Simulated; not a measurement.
## LiF (Fm-3m) as a reference phase

Wanted: LiF (Fm-3m) at rest, in the settings of the defect cells.

Program: an electronic-structure code. Level of theory: plane-wave PAW DFT, r2SCAN; relaxation of a reference phase for chemical potentials; PAW set soft_1. Results are calculated unless marked as measured.

## 1. The structure

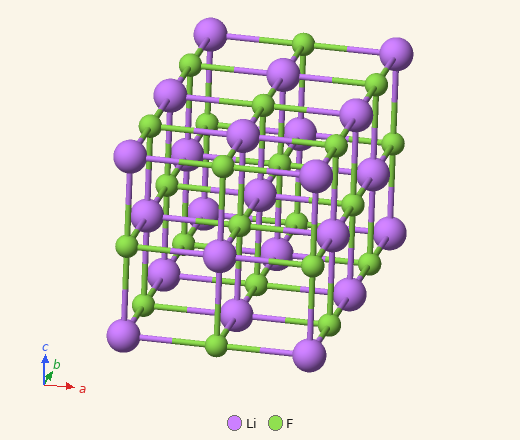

The starting structure, seen slightly off an axis (lithium purple, fluorine green). 1×2×1 cells are drawn. This picture shows the conventional cell, with its axes. Some periodic images of atoms are drawn too.

## 2. Reference phase

Cell and atoms are relaxed together, until forces and stress fall under their thresholds.

r2scan/input.yaml

```yaml
crystal:
  lattice:
    - [0.0, 2.0417136, 2.0417136]
    - [2.0417136, 0.0, 2.0417136]
    - [2.0417136, 2.0417136, 0.0]
  atoms:
    - { symbol: Li, position: [0.0, 0.0, 0.0] }
    - { symbol: F, position: [0.5, 0.5, 0.5] }
basis:
  ecutwfc: 500
  xc_grid: 2
hamiltonian:
  xc: r2scan
  pseudopotentials: { kind: paw, paw: { folder: soft_1 } }
kpoints:
  mp_grid: { grid: [11, 11, 11] }
scf:
  occupations: { method: fermi_dirac, width: 0.01 }
  max_iter: 150
output:
  forces: true
  stress: true
relax:
  f_tol: 0.01
  max_steps: 60
  cell: {}
checkpoint:
  write: "../r2scan.run"
  compress: false
  write_wavefunctions: false
  write_every: 100000
```

Run with:

```console
dft run input.yaml --threads 4 --pin off --max-ram 7536MiB --backend cpu --events-out ev --progress --plain --runs-dir out
```

Numbers of over 12 decimals in the logs are rounded to 6 here.

The log of the run:

```text
[... repeated set-up lines and file paths are left out, and long positions are rounded to six places ...]
Engine: dft, aarch64-unknown-linux-gnu
Pseudopotentials: kind: paw
Pseudopotential: Li, paw, valence charge 3, recommended cutoff 500 eV (meta_gga), soft_1/Li.paw
Pseudopotential: F, paw, valence charge 7, recommended cutoff 500 eV (meta_gga), soft_1/F.paw
Functional definition: r2SCAN
  parameter k0 = 0.174
  parameter k1 = 0.065
  parameter a1 = 4.9479
  exchange = r2scan_x(k0 = k0, k1 = k1, a1 = a1)
  correlation = r2scan_c
Crystal: 2 atoms, lattice volume = 17.022 Å³
Basis set: ecut = 500 eV, 411 PW (Γ), exchange–correlation on 48×48×48 points (8 copies of the dense FFT grid, shifted against one another)
Bands: 9, of which v1, the nominal top of the filled ones, is band 5 counted from 1 (4 counted from 0)
Symmetry: 48 space group operations
Space group: Fm-3m (ITA 225), of the structure as read, at distance tolerance 2.6e-5 Å
k-points: 56 of 1331
Non-local potential: Li, projectors of the file, l = 0: 3, l = 1: 2, l = 2: 1
Non-local potential: F, projectors of the file, l = 0: 2, l = 1: 2, l = 2: 1
PAW form: soft (Blöchl's): semilocal exchange-correlation on the pseudo side does not see the compensation charge
PAW frozen core: F, regenerated for the run's functional (the file was generated under x = pbe(κ = 0.804, μ = 0.219515), c = pbe(β = 0.066725))
PAW one-centre angular grid: Li, 302 points (default); XC on 295 of its mesh's 2161 points in the sphere
PAW one-centre angular grid: F, 302 points (default); XC on 160 Gauss nodes
Initial density: superposition of atomic densities (chi_scale 0.1, normalization cell, long waves kept (reshape's long-wave potential 0.00 eV rms))
Initial wavefunctions: pseudopotential atomic-orbital guess
Functional: x = r2scan, c = r2scan; τ floored in thin density (d = 2e-4 eV/Å³)
iter 1 solved again at ethr=2.89e-3 eV; its pass at ethr=3.10e-3 eV (dr2=2.89e-1 eV) is discarded
SCF iter   1: F=—  HF=-1017.937598 eV  |F-HF|=—  |Δ(HF+E_count)|=         —  Δρ=5.88e-2  dr2=2.89e-1  dr2_τ=2.13e-2  ethr=2.89e-3  ⟨swp⟩=1.0  Hψ=4134  notcnv=0
preconditioner: auto → none  [insulator: Δε(μ)=8.982 eV  Ē_g=23.312 eV  σ=0.010 eV  W_gap=1.00  n_scr=0 (ndim 8)  ℏωp=25.5 eV  f_vac=0.000  D(μ)=0.00/eV (n_scr^D=0)  ε∞_Penn≈2.2]
SCF iter   2: F=—  HF=-1018.232394 eV  |F-HF|=—  |Δ(HF+E_count)|=   2.95e-1  Δρ=2.86e-2  dr2=6.99e-2  dr2_τ=3.30e-3  ethr=2.89e-3  ⟨swp⟩=2.0  Hψ=728  notcnv=0
SCF iter   3: F=—  HF=-1018.320851 eV  |F-HF|=—  |Δ(HF+E_count)|=   8.85e-2  Δρ=1.34e-2  dr2=1.55e-2  dr2_τ=1.36e-3  ethr=6.99e-4  ⟨swp⟩=3.1  Hψ=1008  notcnv=0
SCF iter   4: F=—  HF=-1018.316241 eV  |F-HF|=—  |Δ(HF+E_count)|=   4.61e-3  Δρ=8.95e-4  dr2=1.17e-4  dr2_τ=2.02e-5  ethr=1.55e-4  ⟨swp⟩=2.3  Hψ=894  notcnv=0
SCF iter   5: F=—  HF=-1018.316322 eV  |F-HF|=—  |Δ(HF+E_count)|=   8.12e-5  Δρ=2.52e-4  dr2=3.73e-6  dr2_τ=8.64e-7  ethr=1.17e-6  ⟨swp⟩=2.0  Hψ=1008  notcnv=0
SCF iter   6: F=—  HF=-1018.316322 eV  |F-HF|=—  |Δ(HF+E_count)|=   9.48e-9  Δρ=5.18e-5  dr2=1.59e-7  dr2_τ=4.14e-8  ethr=3.73e-8  ⟨swp⟩=2.0  Hψ=665  notcnv=0
SCF iter   7: F=-1018.316322 eV  HF=-1018.316322 eV  |F-HF|=2.93e-10  |Δ(HF+E_count)|=   4.25e-8  Δρ=1.77e-6  dr2=3.45e-10  dr2_τ=1.05e-10  ethr=1.00e-9  ⟨swp⟩=3.0  Hψ=1288  notcnv=0
SCF 1 converged in 7 iterations: F = -1018.316322 eV  dr2 = 3.45e-10
  greatest PAW one-centre occupation: 0.999 electrons in one spin orbital (limit 2), on the Li atom at site 0 (counted from 0), in its partial waves of l = 0
relax step   1: F+E_penalty+E_count = -1018.31632243 eV  Δ(F+E_penalty+E_count) = +0.000e0 eV  max|allowed force component| = 1.802e-29 eV/Å  Δτ_max = 0.0000 Å  P = -4.667 GPa  Ω = 17.022 Å³  (7 SCF iters, dr2 threshold 1.00e-7 eV, accepted)
[... the SCF cycles and remarks between the steps are left out from here to the last step ...]
relax step   2: F+E_penalty+E_count = -1018.32612902 eV  Δ(F+E_penalty+E_count) = -9.807e-3 eV  max|allowed force component| = 1.001e-29 eV/Å  Δτ_max = 0.0000 Å  P = -3.333 GPa  Ω = 16.644 Å³  energy of the carried Pulay correction = +3.226e-4 eV  (4 SCF iters, dr2 threshold 2.00e-7 eV, accepted)
relax step   3: F+E_penalty+E_count = -1018.33522536 eV  Δ(F+E_penalty+E_count) = -9.096e-3 eV  max|allowed force component| = 1.531e-29 eV/Å  Δτ_max = 0.0000 Å  P = +0.486 GPa  Ω = 15.768 Å³  energy of the carried Pulay correction = +1.118e-3 eV  (5 SCF iters, dr2 threshold 2.00e-7 eV, accepted)
relax step   4: F+E_penalty+E_count = -1018.33527130 eV  Δ(F+E_penalty+E_count) = -4.594e-5 eV  max|allowed force component| = 3.616e-29 eV/Å  Δτ_max = 0.0000 Å  P = -0.042 GPa  Ω = 15.874 Å³  energy of the carried Pulay correction = +1.018e-3 eV  (4 SCF iters, dr2 threshold 2.00e-7 eV, accepted)
Initial wavefunctions: pseudopotential atomic-orbital guess (no wavefunctions were taken with the density)
iter 1 solved again at ethr=4.35e-8 eV; its pass at ethr=3.10e-3 eV (dr2=4.35e-6 eV) is discarded
SCF iter   1: F=—  HF=-1018.334066 eV  |F-HF|=—  |Δ(HF+E_count)|=         —  Δρ=3.77e-4  dr2=2.28e-6  dr2_τ=7.48e-6  ethr=4.35e-8  ⟨swp⟩=2.1  Hψ=4396  notcnv=0
SCF iter   2: F=—  HF=-1018.334071 eV  |F-HF|=—  |Δ(HF+E_count)|=   4.63e-6  Δρ=1.80e-4  dr2=6.24e-7  dr2_τ=8.82e-7  ethr=2.28e-8  ⟨swp⟩=2.4  Hψ=707  notcnv=0
SCF iter   3: F=—  HF=-1018.334071 eV  |F-HF|=—  |Δ(HF+E_count)|=   6.37e-7  Δρ=6.26e-5  dr2=2.22e-7  dr2_τ=5.18e-8  ethr=6.24e-9  ⟨swp⟩=2.0  Hψ=723  notcnv=0
SCF iter   4: F=—  HF=-1018.334071 eV  |F-HF|=—  |Δ(HF+E_count)|=   3.07e-8  Δρ=4.51e-6  dr2=1.25e-9  dr2_τ=7.11e-10  ethr=2.22e-9  ⟨swp⟩=2.3  Hψ=669  notcnv=0
SCF iter   5: F=—  HF=-1018.334071 eV  |F-HF|=—  |Δ(HF+E_count)|=   1.61e-9  Δρ=1.56e-6  dr2=2.08e-10  dr2_τ=2.29e-11  ethr=1.25e-11  ⟨swp⟩=2.0  Hψ=728  notcnv=0
SCF iter   6: F=-1018.334071 eV  HF=-1018.334071 eV  |F-HF|=6.37e-12  |Δ(HF+E_count)|=  3.14e-11  Δρ=3.10e-7  dr2=8.21e-12  dr2_τ=8.93e-13  ethr=1.00e-12  ⟨swp⟩=3.0  Hψ=1925  notcnv=0
SCF 5 converged in 6 iterations: F = -1018.334071 eV  dr2 = 8.21e-12
relax step   5: F+E_penalty+E_count = -1018.33407142 eV  Δ(F+E_penalty+E_count) = +1.200e-3 eV  max|allowed force component| = 4.273e-29 eV/Å  Δτ_max = 0.0000 Å  P = +0.001 GPa  Ω = 15.874 Å³  stress off target by 6.05e-4 GPa  SCF on the basis re-selected at this cell (its energy is not comparable with the rows above)  (6 SCF iters)
basis re-selected at this cell: Δ(F+E_penalty+E_count) = +1.200e-3 eV, ΔP = +0.042 GPa vs the last step (what re-selecting the basis moved, of the pressure what is left beyond the Pulay correction that the steps carried, after the strain that the cell walked [...]
SCF converged after 6 iterations
Free energy (F): -1018.334071 eV
Harris-Foulkes:  -1018.334071 eV  (|F-HF|=6.37e-12)
Internal energy: -1018.334071 eV  (E = F + TS)
E sigma→0 (E₀):  -1018.334071 eV
Fermi energy:    5.744009 eV
--- Per-component energies (eV) ---
  E_band       = -126.647001
  E_kinetic    = 218.029334
  E_local      = -646.979048  (includes V_loc(G=0)·N_el)
  E_nonlocal   = 67.194769
  E_hartree    = 225.148656
  E_xc         = -86.558376
  E_vxc        = -126.757701  (∫ρ·V_xc dr)
  E_paw        = -232.631052  (= ΣΔE_a)
  E_vpaw       = -97.632068  (= ΣTr[D̂ρ^β])
  E_aug_tail   = 0.000597  (compensation charges beyond the density's cutoff)
  E_vtau       = 9.199729  (kinetic-family band-sum trace: ∫τ·v_τ [+ j·A + Jᵃ·Aᵃ] dr)
  E_ewald      = -562.507560
  E_core_change = -0.031392  (= ΣΔE_core)
  E_smearing   = -0.000000  (= −TS)
  E_closure    = -0.000000  (closes the sum)
  Σ components = -1018.334071   (vs F -1018.334071, Δ=0.00e0)
--- Forces (eV/Å), atoms counted from 1 ---
  atom   1  Li     0.00000000     0.00000000    -0.00000000
  atom   2  F     -0.00000000     0.00000000     0.00000000
  max |Σ_I F_I| component: 8.28e-29 eV/Å
--- Stress (GPa, compression-positive) ---
        0.000605      -0.000000      -0.000000
       -0.000000       0.000605      -0.000000
       -0.000000      -0.000000       0.000605
  P = ⅓ Tr σ = 0.0006 GPa (0.006 kbar)
--- Relaxed structure (4 steps of the walk, 4 accepted, 1 SCFs on fresh bases) ---
  F+E_penalty+E_count = -1018.33407142 eV   max|allowed force component| = 4.273e-29 eV/Å   (the final SCF, on the basis selected at the relaxed cell)
  cell:  # Å, volume = 15.8742 Å³
    - [0, 1.994745, 1.994745]
    - [1.994745, 0, 1.994745]
    - [1.994745, 1.994745, 0]
  atoms:
    - { symbol: Li, position: [0, 0, 0] }
    - { symbol: F, position: [0.500000, 0.500000, 0.500000] }
```

It took 2.3 s on 4 threads of Arm Neoverse V2, shared host; peak memory 0.28 GiB; 6.3 s of CPU time.

The steps of the relaxation:

```csv
step,energy less that of the first step (eV),largest force component (eV/Å),pressure (GPa),volume (Å³)
1,0.0000,0.0000,-4.67,17.02
2,-0.0098,0.0000,-3.33,16.64
3,-0.0189,0.0000,0.49,15.77
4,-0.0189,0.0000,-0.04,15.87
5*,-0.0177,0.0000,0.00,15.87
```

Relaxation steps marked * repeat the geometry before them on a plane-wave basis chosen anew for their cell, so energy and pressure can jump there.

The run keeps the 48 symmetry operations that it works with, so distortions that break them were not tested.

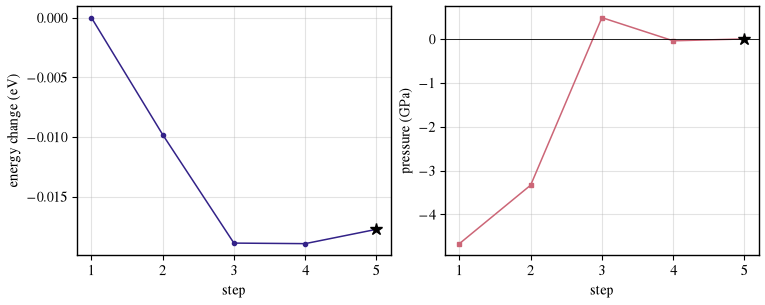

Energy and pressure along the relaxation. Stars mark steps on a basis chosen anew.

```
conventional cell, symmetrised  before  after  change
                         a (Å)   4.083  3.989  -2.3 %
                         b (Å)   4.083  3.989  -2.3 %
                         c (Å)   4.083  3.989  -2.3 %
              volume (Å³/atom)    8.51   7.94  -6.7 %
```

Final coordinates:

```
Li F
1.0
     0.00000    1.99475    1.99475
     1.99475    0.00000    1.99475
     1.99475    1.99475    0.00000
Li F
1 1
Cartesian
  0.0000 0.0000 0.0000
  1.9947 1.9947 1.9947
```

This step gave:

```
energy per atom on the program's zero : -509.1670 eV
```

The relaxation ends with a pressure of 0.00 GPa.

## 3. Summary of results

* formation energy from Li (bcc) and F (F2 molecule): -3.170 eV/atom
* volume per atom, start and end: 8.51 and 7.94 Å³
* cell vectors at the end, lengths: 2.821, 2.821, 2.821 Å

What this shows: The cell shrank by 6.7 % in volume. The energy per atom is on the program's own zero and has a meaning only in differences between runs alike.

[Logs are printed without paths, hosts, clocks, repeated set-up lines and the standing remarks that a program may print on its own settings, such as how far it seeks lower states.]

[Elemental Th, Pa, Ac and Ra were run at their measured lattice, without relaxation.]

[Hosts, paths, dates, database ids (printed as entryN), source tags and the programs' standing remarks are cut or masked in the printed files.]
